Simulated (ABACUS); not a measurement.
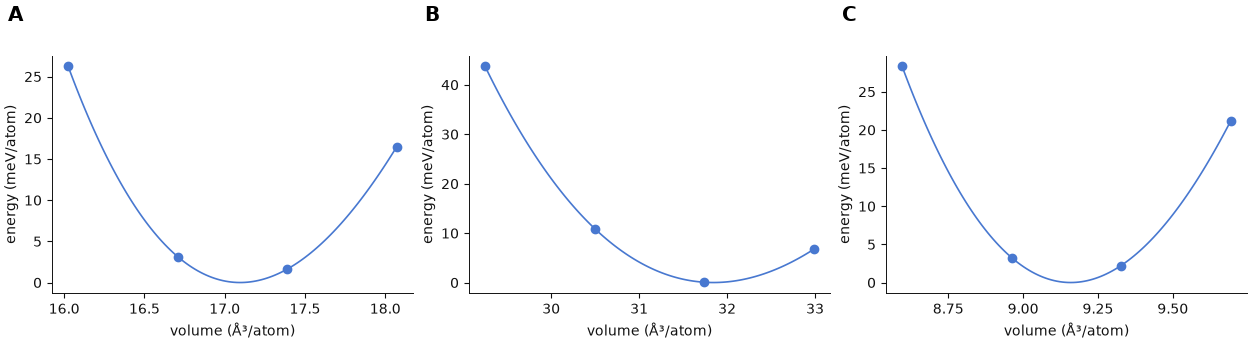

Each panel shows the energy against volume for one of these solids: Ag, Fm-3m (No. 225); BN, R3m (No. 160); Bi, Im-3m (No. 229).

Method: DFT in plane waves or numerical atomic orbitals with pseudopotentials, no spin polarisation; energies at scaled volumes of the given cell, shape and fractions fixed, counted from the fit's minimum, third-order Birch-Murnaghan fit (ABACUS 3.10.1). Level: SCAN.

> Match the panels to the solids.

A is Ag (energy from 1.63 meV/atom to 26.23 meV/atom, V0 17.1 Å³/atom, B0 108 GPa); B is Bi (energy from 0.06 meV/atom to 43.70 meV/atom, V0 31.84 Å³/atom, B0 56.3 GPa); C is BN (energy from 2.23 meV/atom to 28.31 meV/atom, V0 9.159 Å³/atom, B0 238 GPa).

For Ag, limits of the calculation: coarse k mesh; home made orbitals.

For BN, limits of the calculation: home made orbitals; shape and atomic fractions are frozen while scaling, which makes layered, chain and framework solids too stiff.

For Bi, limits of the calculation: home made orbitals; spin-orbit coupling left out, heavy elements.

Run times: 14 of the runs behind this (SCAN equation of state) took 10 s to 2 min of wall time each (median 13 s), on 4 MPI ranks of various Intel Xeon processors. Launch command of the longest: `OMP_NUM_THREADS=1 mpirun -np 4 abacus > log`. The hosts were shared, so the times are rough.
